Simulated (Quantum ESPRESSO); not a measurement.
# ScB₂: crystal structure

ScB₂ (space group P6/mmm, No. 191); a = 3.125 Å and c = 3.486 Å. This is the relaxed structure, by PBEsol in Quantum ESPRESSO.

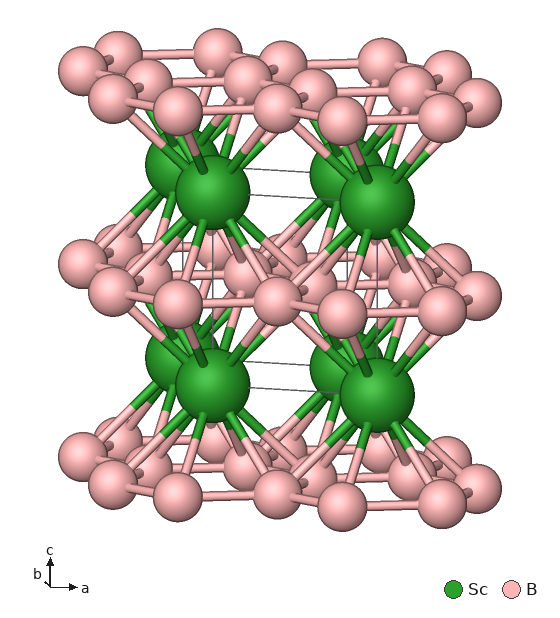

Atoms beyond the cell are drawn where they complete the neighbours of those inside.

Around each Sc lie twelve B, 2.51 Å away. Each B is bound to three B and six Sc. The bonds link all atoms into one three-dimensional net.

The conventional cell holds 1 formula unit in 29.5 Å³, which makes a density of 3.75 g/cm³.

Cost of the run (Quantum ESPRESSO's pw.x, cell relaxation, PBEsol, ScB2, 3 atoms, k-mesh 12×12×8, cutoff 612.3 eV): 19 s of wall time on 4 MPI ranks of Arm Neoverse V2, shared host.

[This study's Quantum ESPRESSO runs used version 7.5.]
